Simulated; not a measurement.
## A convergence test on Sr2TaGaO6 (I4/m): wavefunction cutoff

Wanted: the cheapest wavefunction cutoff that holds the r2SCAN gap of Sr2TaGaO6 (I4/m).

Main program and level: unnamed code; DFT, r2SCAN, plane waves, PAW; PAW set soft_1.

## Step 1: The starting structure

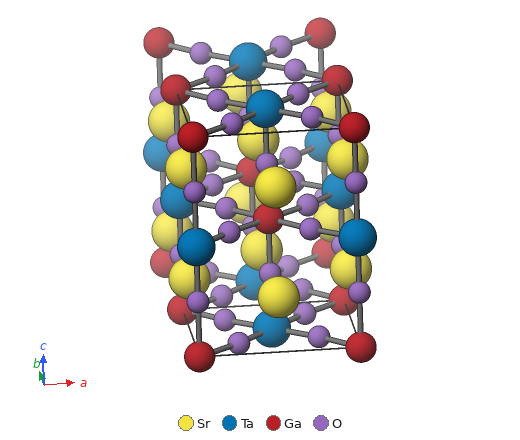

The starting structure, seen slightly off an axis (strontium yellow, tantalum blue, gallium red, oxygen purple). 1×2×1 cells are drawn. This picture shows the conventional cell, with its axes. Some periodic images of atoms are drawn too.

The cell and positions come from the Crystallography Open Database and are kept as given unless a step says otherwise. Spin-orbit coupling is left out unless a step names it.

## Step 2: Wavefunction cutoff: 220 eV

File input.yaml:

```yaml
crystal:
  lattice:
    - [-2.787695, 2.787695, 3.94745]
    - [2.787695, -2.787695, 3.94745]
    - [2.787695, 2.787695, -3.94745]
  atoms:
    - { symbol: Sr, position: [0.75, 0.25, 0.5] }
    - { symbol: Sr, position: [0.25, 0.75, 0.5] }
    - { symbol: Ta, position: [0.5, 0.5, 0.0] }
    - { symbol: Ga, position: [0.0, 0.0, 0.0] }
    - { symbol: O, position: [0.2499, 0.2499, 0.0] }
    - { symbol: O, position: [0.7501, 0.7501, 0.0] }
    - { symbol: O, position: [0.2327, 0.2671, 0.4998] }
    - { symbol: O, position: [0.2671, 0.7673, 0.0344] }
    - { symbol: O, position: [0.7673, 0.7329, 0.5002] }
    - { symbol: O, position: [0.7329, 0.2327, 0.9656] }
kpoints:
  mp_grid: { grid: [6, 6, 6] }
  band_path:
    path:
      - [0.0, 0.0, 0.0]
      - [0.0, 0.0, 0.5]
      - [0.25, 0.25, 0.25]
      - [0.0, 0.5, 0.0]
      - [0.5, 0.5, -0.5]
      - [0.37468013, 0.62531987, -0.37468013]
      - [-0.37468013, 0.37468013, 0.37468013]
      - [-0.24936026, 0.24936026, 0.5]
    npoints: 1
hamiltonian:
  xc: r2scan
  pseudopotentials: { kind: paw, paw: { folder: soft_1 } }
scf:
  occupations: { method: fermi_dirac, width: 0.02 }
  n_extra_bands: 7
  max_iter: 80
output:
  eigenvalues: true
  forces: true
  stress: true
basis:
  ecutwfc: 220.0
```

Command:

```sh
$ dft run input.yaml --threads 24 --pin off --max-ram 82944MiB --backend cuda --events-out ev --progress --plain --runs-dir out --devices 1 --max-vram 78GiB
```

Numbers of over 12 decimals in the logs are rounded to 6 here.

The log of the run:

```text
Warning: basis.ecutwfc = 220 eV is below the records' recommended 500 eV, and the density's cutoff is lower with it unless basis.ecutrho_ratio is high enough to keep the records' density cutoff: compare with a run at a higher cutoff
scf.n_extra_bands = 7 over 41 filled bands (N_el = 82.0): the run solves 48 bands
GPUs: using 1 of 1 available (devices: 1).
Engine: dft, aarch64-unknown-linux-gnu
Pseudopotentials: kind: paw
Pseudopotential: Sr, paw, valence charge 10, recommended cutoff 500 eV (meta_gga), soft_1/Sr.paw
Pseudopotential: Ta, paw, valence charge 13, recommended cutoff 500 eV (meta_gga), soft_1/Ta.paw
Pseudopotential: Ga, paw, valence charge 13, recommended cutoff 500 eV (meta_gga), soft_1/Ga.paw
Pseudopotential: O, paw, valence charge 6, recommended cutoff 500 eV (meta_gga), soft_1/O.paw
Functional definition: r2SCAN
  parameter k0 = 0.174
  parameter k1 = 0.065
  parameter a1 = 4.9479
  exchange = r2scan_x(k0 = k0, k1 = k1, a1 = a1)
  correlation = r2scan_c
concurrent solve slots: 18 of 24 are kept, ahead of what memory takes: no pass of the eigensolver takes more rounds on 18
device memory: the entry about to start is reckoned to put 10.0 GiB on a device that reports 157.3 GiB free (of which the cap on the GPU budget leaves the run 78.0 GiB)
GPU FFT provider: cuFFT
GPU libraries: cuBLAS 13.8.1, cuFFT 12.4.0, cuSOLVER 12.3.2
GPU matrix products: emulated (plane waves: as basis.precision tells), large ones in fixed point in workspaces of 1.00 GiB
Crystal: 10 atoms, lattice volume = 122.706 Å³
Basis set: ecut = 220 eV, 909 PW (Γ), exchange–correlation on 108×108×108 points (64 copies of the dense FFT grid, shifted against one another)
Bands: 48, of which v1, the nominal top of the filled ones, is band 41 counted from 1 (40 counted from 0)
Symmetry: 8 space group operations
Space group: I4/m (ITA 87), of the structure as read, at distance tolerance 5.0e-5 Å
k-points: 36 of 216
Non-local potential: Sr, projectors of the file, l = 0: 3, l = 1: 2, l = 2: 2
Non-local potential: Ta, projectors of the file, l = 0: 3, l = 1: 2, l = 2: 2, l = 3: 1
Non-local potential: Ga, projectors of the file, l = 0: 2, l = 1: 2, l = 2: 3, l = 3: 1
Non-local potential: O, projectors of the file, l = 0: 2, l = 1: 2, l = 2: 1
PAW form: soft (Blöchl's): semilocal exchange-correlation on the pseudo side does not see the compensation charge
PAW frozen core: Sr, regenerated for the run's functional (the file was generated under x = pbe(κ = 0.804, μ = 0.219515), c = pbe(β = 0.066725))
PAW frozen core: Ta, regenerated for the run's functional (the file was generated under x = pbe(κ = 0.804, μ = 0.219515), c = pbe(β = 0.066725))
PAW frozen core: Ga, regenerated for the run's functional (the file was generated under x = pbe(κ = 0.804, μ = 0.219515), c = pbe(β = 0.066725))
PAW frozen core: O, regenerated for the run's functional (the file was generated under x = pbe(κ = 0.804, μ = 0.219515), c = pbe(β = 0.066725))
PAW one-centre angular grid: Sr, 302 points (default); XC on 160 Gauss nodes
PAW one-centre angular grid: Ta, 590 points (default); XC on 160 Gauss nodes
PAW one-centre angular grid: Ga, 590 points (default); XC on 160 Gauss nodes
PAW one-centre angular grid: O, 302 points (default); XC on 160 Gauss nodes
Initial density: superposition of atomic densities (chi_scale 0.1, normalization cell, long waves kept (reshape's long-wave potential 0.00 eV rms))
Initial wavefunctions: pseudopotential atomic-orbital guess
GPU buffer pool allocated for 19683 grid points (all kernels)
GPU transforms: local potential and band sums: pruned to the plane-wave sphere, on 27×27×27
Functional: x = r2scan, c = r2scan; τ floored in thin density (d = 2e-4 eV/Å³)
SCF iter   1: F=—  HF=-24250.866368 eV  |F-HF|=—  |Δ(HF+E_count)|=         —  Δρ=1.11e-1  dr2=6.48e0  dr2_τ=4.86e-1  ethr=3.10e-3  ⟨swp⟩=10.9  Hψ=8334  notcnv=0
preconditioner: auto → Resta (q_TF=auto, 2.551 Å⁻¹)  ε∞=4.3  [insulator: Δε(μ)=4.269 eV  Ē_g=15.378 eV  σ=0.020 eV  W_gap=1.00  n_scr=26 (ndim 8)  ℏωp=28.0 eV  f_vac=0.000  D(μ)=0.00/eV (n_scr^D=0)  ε∞_Penn≈4.3]
SCF iter   2: F=—  HF=-24250.343602 eV  |F-HF|=—  |Δ(HF+E_count)|=   5.23e-1  Δρ=5.46e-2  dr2=1.93e0  dr2_τ=1.61e-1  ethr=3.10e-3  ⟨swp⟩=3.1  Hψ=3222  notcnv=0  defer=68
SCF iter   3: F=—  HF=-24250.136853 eV  |F-HF|=—  |Δ(HF+E_count)|=   2.07e-1  Δρ=1.96e-2  dr2=2.47e-1  dr2_τ=8.02e-2  ethr=2.36e-3  ⟨swp⟩=2.7  Hψ=2528  notcnv=0  defer=68
SCF iter   4: F=—  HF=-24250.113257 eV  |F-HF|=—  |Δ(HF+E_count)|=   2.36e-2  Δρ=3.37e-3  dr2=1.01e-2  dr2_τ=1.24e-3  ethr=3.01e-4  ⟨swp⟩=3.0  Hψ=3042  notcnv=0  defer=83
SCF iter   5: F=—  HF=-24250.117996 eV  |F-HF|=—  |Δ(HF+E_count)|=   4.74e-3  Δρ=1.06e-3  dr2=9.90e-4  dr2_τ=9.76e-5  ethr=1.23e-5  ⟨swp⟩=2.8  Hψ=2985  notcnv=0  defer=83
SCF iter   6: F=—  HF=-24250.118322 eV  |F-HF|=—  |Δ(HF+E_count)|=   3.25e-4  Δρ=2.68e-4  dr2=6.27e-5  dr2_τ=1.05e-5  ethr=1.21e-6  ⟨swp⟩=2.0  Hψ=2887  notcnv=0  defer=83
SCF iter   7: F=—  HF=-24250.118873 eV  |F-HF|=—  |Δ(HF+E_count)|=   5.51e-4  Δρ=5.90e-5  dr2=2.12e-6  dr2_τ=4.87e-7  ethr=7.65e-8  ⟨swp⟩=2.0  Hψ=2692  notcnv=0  defer=83
SCF iter   8: F=-24250.118876 eV  HF=-24250.118876 eV  |F-HF|=1.79e-8  |Δ(HF+E_count)|=   2.91e-6  Δρ=8.58e-6  dr2=9.74e-8  dr2_τ=7.28e-9  ethr=1.22e-10  ⟨swp⟩=13.6  Hψ=9504  notcnv=0
SCF 1 converged in 8 iterations: F = -24250.118876 eV  dr2 = 9.74e-8
[...]
device memory: the entry about to start is reckoned to put 4.5 GiB on a device that reports 157.2 GiB free (of which the cap on the GPU budget leaves the run 78.0 GiB)
NSCF: frozen V_eff on 8 k-points
SCF converged after 8 iterations
Free energy (F): -24250.118876 eV
Harris-Foulkes:  -24250.118876 eV  (|F-HF|=1.79e-8)
Internal energy: -24250.118876 eV  (E = F + TS)
E sigma→0 (E₀):  -24250.118876 eV
Fermi energy:    12.008415 eV
--- Per-component energies (eV) ---
  E_band       = -326.422365
  E_kinetic    = 2054.056931
  E_local      = -5093.987524  (includes V_loc(G=0)·N_el)
  E_nonlocal   = 642.691709
  E_hartree    = 2113.813836
  E_xc         = -1140.151470
  E_vxc        = -1302.313050  (∫ρ·V_xc dr)
  E_paw        = -16764.413081  (= ΣΔE_a)
  E_vpaw       = -929.925947  (= ΣTr[D̂ρ^β])
  E_aug_tail   = -0.014432  (compensation charges beyond the density's cutoff)
  E_vtau       = 75.438441  (kinetic-family band-sum trace: ∫τ·v_τ [+ j·A + Jᵃ·Aᵃ] dr)
  E_ewald      = -6060.221522
  E_core_change = -1.893322  (= ΣΔE_core)
  E_smearing   = -0.000000  (= −TS)
  E_closure    = -0.000000  (closes the sum)
  Σ components = -24250.118876   (vs F -24250.118876, Δ=0.00e0)
--- Forces (eV/Å), atoms counted from 1 ---
  atom   1  Sr     0.00000000     0.00000000     0.00000000
  atom   2  Sr     0.00000000     0.00000000     0.00000000
  atom   3  Ta    -0.00000000     0.00000000     0.00000000
  atom   4  Ga    -0.00000000     0.00000000     0.00000000
  atom   5  O      0.00000000     0.00000000     0.43872733
  atom   6  O      0.00000000     0.00000000    -0.43872733
  atom   7  O      0.27163680     0.38863841    -0.00000000
  atom   8  O     -0.38863841     0.27163680    -0.00000000
  atom   9  O     -0.27163680    -0.38863841     0.00000000
  atom  10  O      0.38863841    -0.27163680    -0.00000000
  max |Σ_I F_I| component: 5.55e-17 eV/Å
--- Stress (GPa, compression-positive) ---
        3.067048       0.000000       0.000000
       -0.000000       3.067048       0.000000
        0.000000      -0.000000       3.910887
  P = ⅓ Tr σ = 3.3483 GPa (33.483 kbar)
--- Band table (eV; the first three rows and the last of 36) ---
  k-point 0: bands = [... 37 lower, 9.1424, 9.6026, 9.6771, 9.6771, 14.3331, 14.3331, 14.3633, 15.4716, ... 3 higher]
  k-point 1: bands = [... 37 lower, 8.9177, 9.3364, 9.3666, 9.6537, 14.3735, 14.6563, 14.6591, 16.0466, ... 3 higher]
  k-point 2: bands = [... 37 lower, 8.6058, 8.8738, 8.8993, 9.6393, 14.4727, 15.1116, 15.1880, 16.0864, ... 3 higher]
  k-point 35: bands = [... 37 lower, 8.0701, 8.5834, 8.5834, 9.4945, 14.5225, 15.3979, 15.4249, 15.4249, ... 3 higher]
```

The job ended after 1.7 s (1 × NVIDIA GB200 (shared by 2 runs) with 24 threads of Arm Neoverse V2, shared host; peak memory 1 GiB).

This step gave:

```yaml
pressure: 3.348 GPa
gap: 4.656 eV
valence_top_at: Γ
conduction_bottom_at: Γ
least_direct_gap: 4.656 eV
```

The gap is direct, at Γ.

## Step 3: Wavefunction cutoff: 350 eV

input.yaml, as its differences from that of step 2:

```diff
@@ -33,3 +33,3 @@
 scf:
-  occupations: { method: fermi_dirac, width: 0.02 }
+  occupations: { method: fixed }
   n_extra_bands: 7
@@ -41,2 +41,2 @@
 basis:
-  ecutwfc: 220.0
+  ecutwfc: 350.0
```

The log of the run:

```text
[...]
GPUs: using 1 of 1 available (devices: 1).
[...]
GPU FFT provider: cuFFT
GPU libraries: cuBLAS 13.8.1, cuFFT 12.4.0, cuSOLVER 12.3.2
[...]
Crystal: 10 atoms, lattice volume = 122.706 Å³
Basis set: ecut = 350 eV, 1837 PW (Γ), exchange–correlation on 144×144×144 points (64 copies of the dense FFT grid, shifted against one another)
[...]
k-point 0: bands = [... 37 lower, 9.0708, 9.5748, 9.6536, 9.6536, 14.2213, 14.2213, 14.2498, 15.6773, ... 3 higher]
  k-point 1: bands = [... 37 lower, 8.9205, 9.3471, 9.3698, 9.6395, 14.2592, 14.5144, 14.5256, 16.1093, ... 3 higher]
  k-point 2: bands = [... 37 lower, 8.5825, 8.8685, 8.8837, 9.6079, 14.3458, 15.0135, 15.0865, 16.1882, ... 3 higher]
  k-point 35: bands = [... 37 lower, 8.1364, 8.7294, 8.7294, 9.5694, 14.4077, 15.3821, 15.3821, 15.5849, ... 3 higher]
[key lines of the parts left out:]
SCF converged after 9 iterations
Free energy (F): -24271.866895 eV
Fermi energy:    9.653592 eV
P = ⅓ Tr σ = 0.0901 GPa (0.901 kbar)
```

Wall time 1.6 s (1 × NVIDIA GB200 (shared by 2 runs) with 24 threads); peak memory 1.1 GiB.

This step gave:

| Property | Result |
| --- | --- |
| pressure | 0.09011 GPa |
| gap | 4.568 eV |
| valence top at | Γ |
| conduction bottom at | Γ |
| least direct gap | 4.568 eV |

The gap is 4.568 eV, −0.088 eV from the run before at this level.

## Step 4: Wavefunction cutoff: 500 eV (the default)

input.yaml, the sections that differ from step 3:

```yaml
kpoints:
  mp_grid: { grid: [6, 6, 6] }
  band_path:
    path:
      - [[0.0, 0.0, 0.0], [0.0, 0.0, 0.5], [0.25, 0.25, 0.25], [0.0, 0.5, 0.0], [0.0, 0.0, 0.0], [0.5, 0.5, -0.5], [0.37468013, 0.62531987, -0.37468013]]
      - [[-0.37468013, 0.37468013, 0.37468013], [0.0, 0.0, 0.0]]
      - [[0.0, 0.0, 0.5], [-0.24936026, 0.24936026, 0.5]]
      - [[0.5, 0.5, -0.24936026], [0.5, 0.5, -0.5]]
    npoints: 10
scf:
  occupations: { method: fermi_dirac, width: 0.02 }
  n_extra_bands: 7
# crystal, hamiltonian, output: as in step 3
# basis: removed
```

The log of the run:

```text
[...]
GPUs: using 1 of 1 available (devices: 1).
[...]
GPU FFT provider: cuFFT
GPU libraries: cuBLAS 13.8.1, cuFFT 12.4.0, cuSOLVER 12.3.2
[...]
Crystal: 10 atoms, lattice volume = 122.706 Å³
Basis set: ecut = 500 eV, 3119 PW (Γ), exchange–correlation on 180×180×180 points (64 copies of the dense FFT grid, shifted against one another)
[...]
k-point 0: bands = [... 37 lower, 9.0753, 9.5760, 9.6536, 9.6536, 14.2229, 14.2229, 14.2508, 15.6782, ... 3 higher]
  k-point 1: bands = [... 37 lower, 8.9229, 9.3481, 9.3708, 9.6403, 14.2606, 14.5157, 14.5269, 16.1106, ... 3 higher]
  k-point 2: bands = [... 37 lower, 8.5844, 8.8703, 8.8853, 9.6085, 14.3469, 15.0147, 15.0873, 16.1941, ... 3 higher]
  k-point 35: bands = [... 37 lower, 8.1342, 8.7272, 8.7272, 9.5656, 14.4075, 15.3807, 15.3807, 15.5896, ... 3 higher]
[key lines of the parts left out:]
SCF converged after 9 iterations
Free energy (F): -24272.171265 eV
Fermi energy:    11.943024 eV
P = ⅓ Tr σ = 0.0565 GPa (0.565 kbar)
```

Run time: 2.2 s. Hardware: 1 × NVIDIA GB200 (shared by 2 runs) with 24 threads; peak memory 1.2 GiB; 13 s of CPU time.

Numbers from this step:

```yaml
pressure: 0.05649 GPa
gap: 4.569 eV
valence_top_at: Γ
conduction_bottom_at: Γ
least_direct_gap: 4.569 eV
```

The gap is 4.569 eV, +0.002 eV from the run before at this level.

## Step 5: Wavefunction cutoff: 750 eV

input.yaml, the sections that differ from step 4:

```yaml
kpoints:
  mp_grid: { grid: [6, 6, 6] }
  band_path:
    path:
      - [0.0, 0.0, 0.0]
      - [0.0, 0.0, 0.5]
      - [0.25, 0.25, 0.25]
      - [0.0, 0.5, 0.0]
      - [0.5, 0.5, -0.5]
      - [0.37468013, 0.62531987, -0.37468013]
      - [-0.37468013, 0.37468013, 0.37468013]
      - [-0.24936026, 0.24936026, 0.5]
    npoints: 1
scf:
  occupations: { method: fixed }
  n_extra_bands: 7
  max_iter: 80
basis:
  ecutwfc: 750.0
# crystal, hamiltonian, output: as in step 4
```

The log of the run:

```text
[...]
GPUs: using 1 of 1 available (devices: 1).
[...]
GPU FFT provider: cuFFT
GPU libraries: cuBLAS 13.8.1, cuFFT 12.4.0, cuSOLVER 12.3.2
[...]
Crystal: 10 atoms, lattice volume = 122.706 Å³
Basis set: ecut = 750 eV, 5769 PW (Γ), exchange–correlation on 200×200×200 points (64 copies of the dense FFT grid, shifted against one another)
[...]
k-point 0: bands = [... 37 lower, 9.0751, 9.5758, 9.6535, 9.6535, 14.2224, 14.2224, 14.2502, 15.6781, ... 3 higher]
  k-point 1: bands = [... 37 lower, 8.9228, 9.3480, 9.3707, 9.6401, 14.2601, 14.5151, 14.5263, 16.1104, ... 3 higher]
  k-point 2: bands = [... 37 lower, 8.5843, 8.8702, 8.8852, 9.6083, 14.3463, 15.0139, 15.0865, 16.1934, ... 3 higher]
  k-point 35: bands = [... 37 lower, 8.1343, 8.7271, 8.7271, 9.5654, 14.4068, 15.3798, 15.3798, 15.5890, ... 3 higher]
[key lines of the parts left out:]
SCF converged after 9 iterations
Free energy (F): -24272.199529 eV
Fermi energy:    9.653464 eV
P = ⅓ Tr σ = 0.0481 GPa (0.481 kbar)
```

It took 2.9 s on 1 × NVIDIA GB200 (shared by 2 runs) with 24 threads; peak memory 1.3 GiB; 11 s of CPU time.

This step gave:

```yaml
pressure: 0.04809 GPa
gap: 4.569 eV
valence_top_at: Γ
conduction_bottom_at: Γ
least_direct_gap: 4.569 eV
```

The gap is 4.569 eV, as in the run before at this level.

## Step 6: The series

Differences are against the last row; a negative gap means that bands overlap, and a run with a band path holds that path's time. Times are wall times on 1 × NVIDIA GB200 (shared by 2 runs) with 24 threads of Arm Neoverse V2, shared host, good to a factor of about two.

```csv
wavefunction cutoff,gap (eV),direct gap (eV),gap error (eV),energy error (meV/atom),irreducible k,time
220 eV,4.656,4.656,+0.087,+2208.1,36,1.7 s
350 eV,4.568,4.568,−0.001,+33.3,36,1.6 s
500 eV,4.569,4.569,+0.0004,+2.8,36,2.2 s
750 eV,4.569,4.569,+0.000,+0.0,36,2.9 s
```

## Step 7: What came out

| Item | Value |
| --- | --- |
| 220 eV | 4.656 eV |
| 350 eV | 4.568 eV |
| 500 eV | 4.569 eV |
| 750 eV | 4.569 eV |

The gap holds to 0.02 eV from 350 eV on. At 220 eV the gap is off by +0.087 eV and the energy by +2208 meV/atom.

[Paths, hosts, dates, memory and timing lines, banners, echoed tables and standing remarks are left out of the program output.]

[Logs are printed without paths, hosts, clocks, repeated set-up lines and the standing remarks that a program may print on its own settings, such as how far it seeks lower states.]

[Runs of the session that timed out or met a known fault of the program may be left out.]

[Cells called generated may have been cut or substituted from an entry of the Crystallography Open Database or the Materials Project.]

[Hosts, paths, dates, database ids (printed as entryN), source tags and the programs' standing remarks are cut or masked in the printed files.]
